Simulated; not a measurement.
## Single-point calculation, with input and output: ZnSe (part 1 of 2)

The run: single-point calculation of ZnSe (slab, 8 atoms in the cell). Method and program: DFT r2SCAN, scalar-relativistic, plane waves, PAW, no spin polarisation.

The structure derives from an entry of the Crystallography Open Database. It belongs to a series of runs on one base structure; here: (1 1 1) slab cut from the bulk. Figures and captions count atoms from 1; the log counts them from 0 in places.

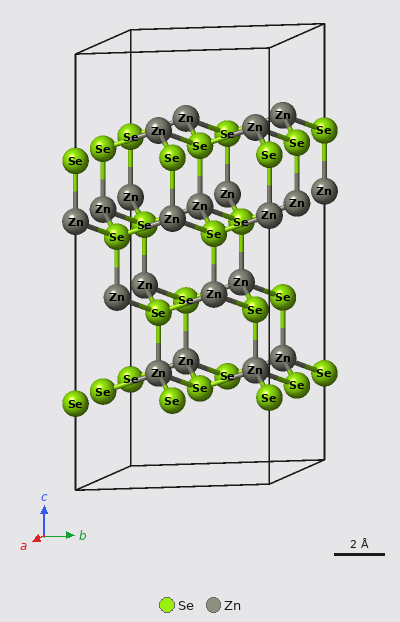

The structure (ball-and-stick view of the 2 × 2 repeat of the cell, with the vacuum cut short, seen slightly off an axis). An atom can appear more than once, as a periodic image. Near neighbours in the periodic cell (some may lie outside the picture): Se has 3 Zn at 2.45 Å; Zn has 4 Se at 2.45 Å; Se has 4 Zn at 2.45 Å; Zn has 3 Se at 2.45 Å.

Summary

```tsv
quantity	value
outcome	converged
electrons treated	112
free energy	−35219.7947 eV
work function, top face	2.96 eV
work function, bottom face	7.01 eV
Fermi energy	1.350 eV
gap on the k-point mesh	none (metallic)
work function (upper face)	2.96 eV
largest force (length of the vector)	0.992 eV/Å
hardware	2 threads of Arm Neoverse V2, 24 GiB of memory available, shared host
wall time	62 s (CPU time 2 min)
peak memory	1.3 GiB
```

Notes

Notes on the run: the exchange-correlation potential is rough where the density is thin.

The input
```yaml
crystal:
  lattice:
    - [4.00638957, 0.0, 0.0]
    - [-2.003194785, 3.4696351451, 0.0]
    - [0.0, 0.0, 25.6314110039]
  atoms:
    - { symbol: Se, position: [0.0, 0.0, 0.2926097201] }
    - { symbol: Zn, position: [0.3333333333, 0.6666666667, 0.324515917] }
    - { symbol: Se, position: [0.3333333333, 0.6666666667, 0.4202345077] }
    - { symbol: Zn, position: [0.6666666667, 0.3333333333, 0.4521407046] }
    - { symbol: Se, position: [0.6666666667, 0.3333333333, 0.5478592954] }
    - { symbol: Zn, position: [0.0, 0.0, 0.5797654923] }
    - { symbol: Se, position: [0.0, 0.0, 0.675484083] }
    - { symbol: Zn, position: [0.3333333333, 0.6666666667, 0.7073902799] }
basis:
  ecutwfc: 500
kpoints:
  mp_grid: { grid: [9, 9, 1] }
hamiltonian:
  xc: r2scan
scf:
  occupations: { method: gaussian, width: 0.05 }
output:
  forces: true
  stress: true
  eigenvalues: true
  write_density: true
  write_potential: true
  elf: true
  volumetric_format: npy
efield:
  axis: 3
  dipole_correction: true
  ramp_width: 0.04
```

Command:
```bash
dft run input.yaml --threads 2 --pin off --max-ram 5120MiB --backend cpu --events-out ev --progress --plain --runs-dir out
```

What the program printed
```
Engine: dft, aarch64-unknown-linux-gnu
Pseudopotentials: kind: paw
Pseudopotential: Se, paw, valence charge 16, recommended cutoff 500 eV (meta_gga), Se.paw
Pseudopotential: Zn, paw, valence charge 12, recommended cutoff 500 eV (meta_gga), Zn.paw
Functional definition: r2SCAN
  parameter k0 = 0.174
  parameter k1 = 0.065
  parameter a1 = 4.9479
  exchange = r2scan_x(k0 = k0, k1 = k1, a1 = a1)
  correlation = r2scan_c
Crystal: 8 atoms, lattice volume = 356.295 Å³
Basis set: ecut = 500 eV, 9123 PW (Γ), exchange–correlation on 120×120×768 points (64 copies of the dense FFT grid, shifted against one another)
Bands: 68, of which v1, the nominal top of the filled ones, is band 56 counted from 1 (55 counted from 0)
Symmetry: 6 space group operations
Space group: P3m1 (ITA 156), of the structure as read, at distance tolerance 7.1e-5 Å
k-points: 12 of 81 (time reversal used)
Non-local potential: Se, projectors of the file, l = 0: 2, l = 1: 2, l = 2: 3, l = 3: 1
Non-local potential: Zn, projectors of the file, l = 0: 2, l = 1: 2, l = 2: 3, l = 3: 1
PAW form: soft (Blöchl's): semilocal exchange-correlation on the pseudo side does not see the compensation charge
PAW frozen core: Se, regenerated for the run's functional (the file was generated under x = pbe(κ = 0.804, μ = 0.2195149727645171), c = pbe(β = 0.06672455060314922))
PAW frozen core: Zn, regenerated for the run's functional (the file was generated under x = pbe(κ = 0.804, μ = 0.2195149727645171), c = pbe(β = 0.06672455060314922))
PAW one-centre angular grid: Se, 590 points (default); XC on 160 Gauss nodes
PAW one-centre angular grid: Zn, 590 points (default); XC on 261 of its mesh's 2673 points in the sphere
Initial density: superposition of atomic densities (neutral atoms: chi_scale 0, normalization atom), corrected by the library's trained network
Initial wavefunctions: pseudopotential atomic-orbital guess
Functional: x = r2scan, c = r2scan; τ floored in thin density (d = 2e-4 eV/Å³)
SCF iter   1: F=—  HF=-35220.048488 eV  |F-HF|=—  |Δ(HF+E_count)|=         —  Δρ=1.23e-2  dr2=4.19e0  dr2_τ=2.46e-2  ethr=1.77e-3  p=0.220 e·Å  D=1.12e-1 V/Å  ΔV_dip=-2.86 eV  dr2_dipole=3.57e0  V_vac-E_F(+/−)=3.45/6.31 eV  ⟨swp⟩=8.8  Hψ=3704  notcnv=0  defer=47
efield: sawtooth ramp at fractional position 0.9800 (placed from the atoms, in the widest stretch of the axis that holds none; the zero of the levels goes with the place), width 0.0400; the density the first Hamiltonian is built on has a dipole p = 0.220 e·Å; the dipole correction subtracts the counter field D = 1.12e-1 V/Å, which shifts the + side's vacuum level by -2.86 eV against the − side's; the planar-averaged density in the ramp window peaks in size at 3.5e-5 e/Å³
preconditioner: auto → Resta (q_TF=auto, 2.250 Å⁻¹)  ε∞=3.2  [insulator: Δε(μ)=0.146 eV  Ē_g=11.318 eV  σ=0.050 eV  W_gap=0.96  n_scr=84 (ndim 8)  ℏωp=16.7 eV  f_vac=0.478  D(μ)=0.09/eV (n_scr^D=0)  ε∞_Penn≈3.2  vacuum switching on, ρ_ref=9.3e-3 e/Å³]
SCF iter   2: F=—  HF=-35235.845423 eV  |F-HF|=—  |Δ(HF+E_count)|=    1.58e1  Δρ=6.15e-2  dr2=6.59e2  dr2_τ=4.70e-1  ethr=1.77e-3  p=0.853 e·Å  D=4.33e-1 V/Å  ΔV_dip=-11.10 eV  dr2_dipole=6.60e2  V_vac-E_F(+/−)=-1.57/9.53 eV  ⟨swp⟩=4.4  Hψ=1490  notcnv=0  defer=56  recentre
preconditioner: auto → LDOS  [metal: Δε(μ)=0.022 eV  Ē_g=10.156 eV  σ=0.050 eV  W_gap=0.23  n_scr=84 (ndim 8)  ℏωp=16.7 eV  f_vac=0.478  D(μ)=6.44/eV (n_scr^D=14)  β→1.0]
SCF iter   3: F=—  HF=-35220.006303 eV  |F-HF|=—  |Δ(HF+E_count)|=    1.58e1  Δρ=1.05e-2  dr2=3.81e0  dr2_τ=6.75e-4  ethr=1.77e-3  p=0.227 e·Å  D=1.15e-1 V/Å  ΔV_dip=-2.95 eV  dr2_dipole=3.28e0  V_vac-E_F(+/−)=3.40/6.35 eV  ⟨swp⟩=3.0  Hψ=1290  notcnv=0  defer=73
SCF iter   4: F=—  HF=-35219.871580 eV  |F-HF|=—  |Δ(HF+E_count)|=   1.35e-1  Δρ=8.33e-3  dr2=1.69e0  dr2_τ=9.10e-4  ethr=1.77e-3  p=0.261 e·Å  D=1.32e-1 V/Å  ΔV_dip=-3.39 eV  dr2_dipole=1.47e0  V_vac-E_F(+/−)=3.18/6.58 eV  ⟨swp⟩=1.8  Hψ=977  notcnv=0  defer=69
SCF iter   5: F=—  HF=-35219.800778 eV  |F-HF|=—  |Δ(HF+E_count)|=   7.08e-2  Δρ=4.15e-3  dr2=3.77e-1  dr2_τ=5.21e-4  ethr=1.51e-3  p=0.310 e·Å  D=1.58e-1 V/Å  ΔV_dip=-4.04 eV  dr2_dipole=2.84e-1  V_vac-E_F(+/−)=2.96/7.00 eV  ⟨swp⟩=1.8  Hψ=877  notcnv=0  defer=71
SCF iter   6: F=—  HF=-35219.808722 eV  |F-HF|=—  |Δ(HF+E_count)|=   7.94e-3  Δρ=2.96e-3  dr2=2.63e-1  dr2_τ=6.07e-4  ethr=3.37e-4  p=0.323 e·Å  D=1.64e-1 V/Å  ΔV_dip=-4.21 eV  dr2_dipole=1.94e-1  V_vac-E_F(+/−)=2.64/6.84 eV  ⟨swp⟩=2.5  Hψ=931  notcnv=0  defer=72
SCF iter   7: F=—  HF=-35219.805996 eV  |F-HF|=—  |Δ(HF+E_count)|=   2.73e-3  Δρ=2.33e-3  dr2=2.79e-1  dr2_τ=9.17e-5  ethr=2.35e-4  p=0.325 e·Å  D=1.65e-1 V/Å  ΔV_dip=-4.23 eV  dr2_dipole=2.11e-1  V_vac-E_F(+/−)=2.62/6.85 eV  ⟨swp⟩=2.6  Hψ=929  notcnv=0  defer=71
SCF iter   8: F=—  HF=-35219.797124 eV  |F-HF|=—  |Δ(HF+E_count)|=   8.87e-3  Δρ=1.27e-3  dr2=9.85e-2  dr2_τ=5.70e-5  ethr=2.35e-4  p=0.329 e·Å  D=1.67e-1 V/Å  ΔV_dip=-4.28 eV  dr2_dipole=6.97e-2  V_vac-E_F(+/−)=2.68/6.96 eV  ⟨swp⟩=2.0  Hψ=809  notcnv=0  defer=71
SCF iter   9: F=—  HF=-35219.794131 eV  |F-HF|=—  |Δ(HF+E_count)|=   2.99e-3  Δρ=4.93e-4  dr2=1.15e-2  dr2_τ=1.12e-5  ethr=8.79e-5  p=0.330 e·Å  D=1.68e-1 V/Å  ΔV_dip=-4.30 eV  dr2_dipole=1.25e-2  V_vac-E_F(+/−)=2.74/7.04 eV  ⟨swp⟩=2.2  Hψ=811  notcnv=0  defer=71
SCF iter  10: F=—  HF=-35219.796106 eV  |F-HF|=—  |Δ(HF+E_count)|=   1.97e-3  Δρ=1.05e-3  dr2=1.25e-1  dr2_τ=1.31e-4  ethr=1.02e-5  p=0.324 e·Å  D=1.64e-1 V/Å  ΔV_dip=-4.21 eV  dr2_dipole=1.12e-1  V_vac-E_F(+/−)=2.82/7.03 eV  ⟨swp⟩=2.4  Hψ=1331  notcnv=0  defer=75  recentre
SCF iter  11: F=—  HF=-35219.794297 eV  |F-HF|=—  |Δ(HF+E_count)|=   1.81e-3  Δρ=4.11e-4  dr2=7.20e-3  dr2_τ=9.22e-6  ethr=1.02e-5  p=0.315 e·Å  D=1.60e-1 V/Å  ΔV_dip=-4.10 eV  dr2_dipole=5.12e-3  V_vac-E_F(+/−)=2.88/6.98 eV  ⟨swp⟩=1.7  Hψ=853  notcnv=0  defer=76
SCF iter  12: F=—  HF=-35219.794369 eV  |F-HF|=—  |Δ(HF+E_count)|=   7.23e-5  Δρ=2.92e-4  dr2=7.69e-4  dr2_τ=2.26e-6  ethr=6.43e-6  p=0.314 e·Å  D=1.60e-1 V/Å  ΔV_dip=-4.09 eV  dr2_dipole=8.92e-5  V_vac-E_F(+/−)=2.91/6.99 eV  ⟨swp⟩=1.7  Hψ=772  notcnv=0  defer=76
SCF iter  13: F=—  HF=-35219.794546 eV  |F-HF|=—  |Δ(HF+E_count)|=   1.77e-4  Δρ=2.04e-4  dr2=1.50e-3  dr2_τ=2.41e-6  ethr=6.86e-7  p=0.313 e·Å  D=1.59e-1 V/Å  ΔV_dip=-4.07 eV  dr2_dipole=1.12e-3  V_vac-E_F(+/−)=2.93/7.01 eV  ⟨swp⟩=1.7  Hψ=789  notcnv=0  defer=76  recentre
SCF iter  14: F=—  HF=-35219.794475 eV  |F-HF|=—  |Δ(HF+E_count)|=   7.11e-5  Δρ=1.98e-4  dr2=3.19e-4  dr2_τ=5.57e-7  ethr=6.86e-7  p=0.313 e·Å  D=1.59e-1 V/Å  ΔV_dip=-4.07 eV  dr2_dipole=1.27e-5  V_vac-E_F(+/−)=2.93/7.00 eV  ⟨swp⟩=1.2  Hψ=744  notcnv=0  defer=76
SCF iter  15: F=—  HF=-35219.794524 eV  |F-HF|=—  |Δ(HF+E_count)|=   4.92e-5  Δρ=7.96e-5  dr2=7.71e-5  dr2_τ=7.29e-8  ethr=2.85e-7  p=0.311 e·Å  D=1.58e-1 V/Å  ΔV_dip=-4.05 eV  dr2_dipole=5.46e-6  V_vac-E_F(+/−)=2.95/7.00 eV  ⟨swp⟩=2.0  Hψ=1155  notcnv=0  defer=76
SCF iter  16: F=—  HF=-35219.794667 eV  |F-HF|=—  |Δ(HF+E_count)|=   1.43e-4  Δρ=1.98e-5  dr2=1.16e-5  dr2_τ=6.57e-9  ethr=6.88e-8  p=0.311 e·Å  D=1.58e-1 V/Å  ΔV_dip=-4.04 eV  dr2_dipole=1.12e-6  V_vac-E_F(+/−)=2.96/7.01 eV  ⟨swp⟩=2.0  Hψ=1195  notcnv=0  defer=76
SCF iter  17: F=—  HF=-35219.794667 eV  |F-HF|=—  |Δ(HF+E_count)|=   5.44e-7  Δρ=1.04e-5  dr2=7.26e-6  dr2_τ=1.03e-8  ethr=1.03e-8  p=0.310 e·Å  D=1.58e-1 V/Å  ΔV_dip=-4.04 eV  dr2_dipole=6.24e-6  V_vac-E_F(+/−)=2.97/7.01 eV  ⟨swp⟩=2.0  Hψ=1107  notcnv=0  defer=76
SCF iter  18: F=—  HF=-35219.794667 eV  |F-HF|=—  |Δ(HF+E_count)|=   3.71e-7  Δρ=5.82e-6  dr2=2.49e-6  dr2_τ=1.11e-9  ethr=6.49e-9  p=0.310 e·Å  D=1.58e-1 V/Å  ΔV_dip=-4.04 eV  dr2_dipole=2.13e-6  V_vac-E_F(+/−)=2.97/7.01 eV  ⟨swp⟩=1.3  Hψ=754  notcnv=0  defer=76
SCF iter  19: F=—  HF=-35219.794667 eV  |F-HF|=—  |Δ(HF+E_count)|=   2.19e-7  Δρ=3.17e-6  dr2=3.26e-7  dr2_τ=2.93e-10  ethr=2.23e-9  p=0.310 e·Å  D=1.58e-1 V/Å  ΔV_dip=-4.04 eV  dr2_dipole=2.93e-7  V_vac-E_F(+/−)=2.96/7.01 eV  ⟨swp⟩=1.5  Hψ=759  notcnv=0  defer=76
SCF iter  20: F=-35219.794667 eV  HF=-35219.794667 eV  |F-HF|=4.29e-8  |Δ(HF+E_count)|=   1.08e-9  Δρ=1.91e-6  dr2=4.34e-8  dr2_τ=1.29e-10  ethr=8.93e-11  p=0.311 e·Å  D=1.58e-1 V/Å  ΔV_dip=-4.04 eV  dr2_dipole=1.94e-8  V_vac-E_F(+/−)=2.96/7.01 eV  ⟨swp⟩=18.0  Hψ=6786  notcnv=0
SCF 1 converged in 20 iterations: F = -35219.794667 eV  dr2 = 4.34e-8
  greatest PAW one-centre occupation: 1.000 electrons in one spin orbital (limit 2), on the Se atom at site 0 (counted from 0), in its partial waves of l = 2
```

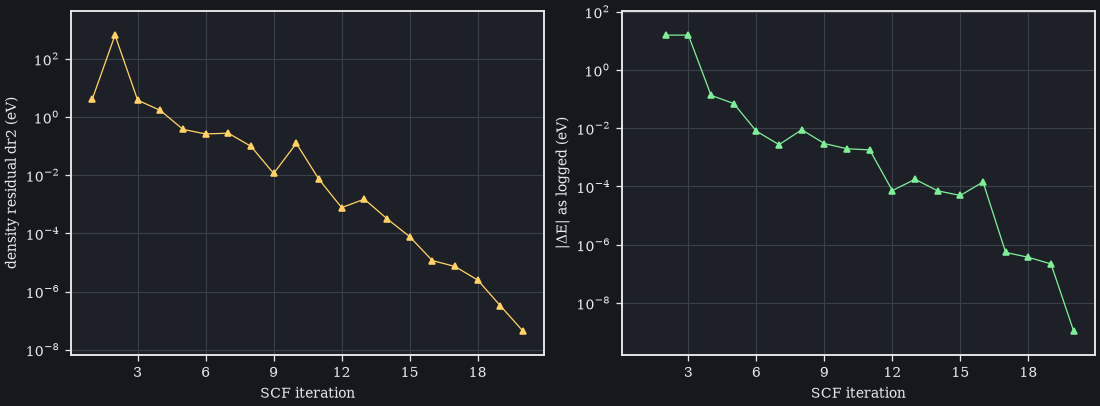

Convergence of the self-consistent field: density residual dr2 and size of the energy change against the SCF iteration. The residual falls unevenly and jumps up by a factor of two or more 2 times on the way down.
